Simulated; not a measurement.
# How MoSe₂ expands on heating

MoSe₂, hexagonal, space group P6₃/mmc (No. 194), a = 3.248 Å and c = 12.742 Å. Computed with LDA phonons from the program in the quasi-harmonic approximation.

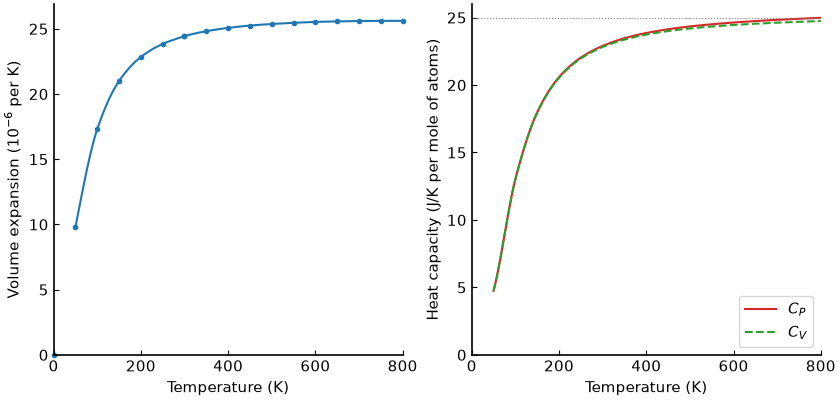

At 300 K the volume grows by 24.4 × 10⁻⁶ per kelvin. At 800 K the heat capacity at constant pressure exceeds that at constant volume by 0.2 J/K per mole of atoms. The quasi-harmonic approximation behind this lets the phonons depend on the size and shape of the cell and on nothing else, which fails near melting.

Along one cell axis the force constants reach over a single cell, so the dispersion in that direction is only rough.

Run time: 89 s on 1 × NVIDIA GB200 with 18 threads of Arm Neoverse V2, shared host (DFPT phonons and thermal expansion, LDA, MoSe2, 6 atoms, k-mesh 9×9×2, cutoff 487.2 eV, q-mesh 3×3×1).
